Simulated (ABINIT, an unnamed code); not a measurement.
Two runs on NaHO (P4/nmm).

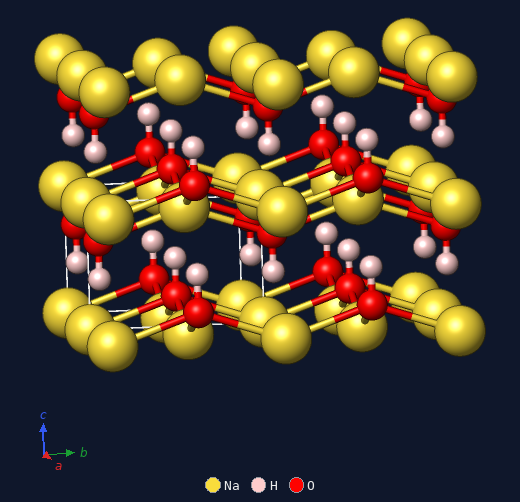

The structure (sodium yellow, hydrogen pink, oxygen red). 2×2×2 cells are drawn. Some periodic images of atoms are drawn too.

```
Na H O
1.0
     4.41035    0.00000    0.00000
     0.00000    4.41035    0.00000
     0.00000    0.00000    3.21539
Na H O
2 2 2
Direct
  0.00000 0.00000 0.00000
  0.50000 0.50000 0.00000
  0.00000 0.50000 0.53568
  0.50000 0.00000 0.46432
  0.00000 0.50000 0.23524
  0.50000 0.00000 0.76476
```

The cell and positions are those that the Materials Project relaxed with its own functionals (PBE, PBE+U or r2SCAN), kept fixed.

The first (ABINIT, G0W0 on LDA, norm-conserving files, 2×2×4 mesh, 57 bands, screening to 114.3 eV, Godby-Needs plasmon pole) moved the gap on the mesh from 3.19 eV to 6.17 eV.

**Question.** What gap does the second give (ABINIT, G0W0 on LDA, norm-conserving files, 2×2×4 mesh, 117 bands, screening to 176.9 eV, Godby-Needs plasmon pole)?

6.23 eV, that is +0.06 eV from the first. More bands and a higher cutoff deepen the correlation part, unequally for the two edges.

In the G0W0 run levels were corrected at 2 k points alone, so a gap called «on the mesh» is the least over those, and an edge elsewhere would be missed.

The 2×2×4 mesh is coarse for this cell, which bears on the long-range parts of exchange and screening.

Measured cost of this study's runs, whether or not they are used above (ABINIT, LDA, NaHO, 6 atoms, cutoff 38 Ha), all on 4 MPI ranks of Arm Neoverse V2, shared host:

| run | k-mesh | bands | screening cutoff | frequencies | wall time |
| --- | --- | --- | --- | --- | --- |
| SCF | 6×6×6 | – | – | – | 33 s |
| states at fixed density | 2×2×4 | 127 | – | – | 41 s |
| screening | 2×2×4 | 57 | 4.2 Ha | plasmon pole | 12 s |
| G0W0 self-energy | 2×2×4 | 57 | 4.2 Ha | plasmon pole | 3.6 s |
| screening | 2×2×4 | 117 | 6.5 Ha | plasmon pole | 31 s |
| G0W0 self-energy | 2×2×4 | 117 | 6.5 Ha | plasmon pole | 12 s |

Each time is that of one step. Some steps read the files of earlier runs, which need not all be listed here.

[Paths, hosts, dates, memory and timing lines, banners, echoed tables and standing remarks are left out of the program output.]

[Logs are printed without paths, hosts, clocks, repeated set-up lines and the standing remarks that a program may print on its own settings, such as how far it seeks lower states.]

[Runs of the session that timed out or met a known fault of the program may be left out.]

[Hosts, paths, dates, database ids (printed as entryN), source tags and the programs' standing remarks are cut or masked in the printed files.]

[G0W0 gaps are taken among the corrected bands and points alone; a level outside them can change the order at an edge.]

[Where the unnamed code stands beside ABINIT at settings called matched, ABINIT's density can come from a denser mesh and the files from another edition; pairs whose starting gaps differed by over 0.03 eV were left out, so agreement reads better than it is.]
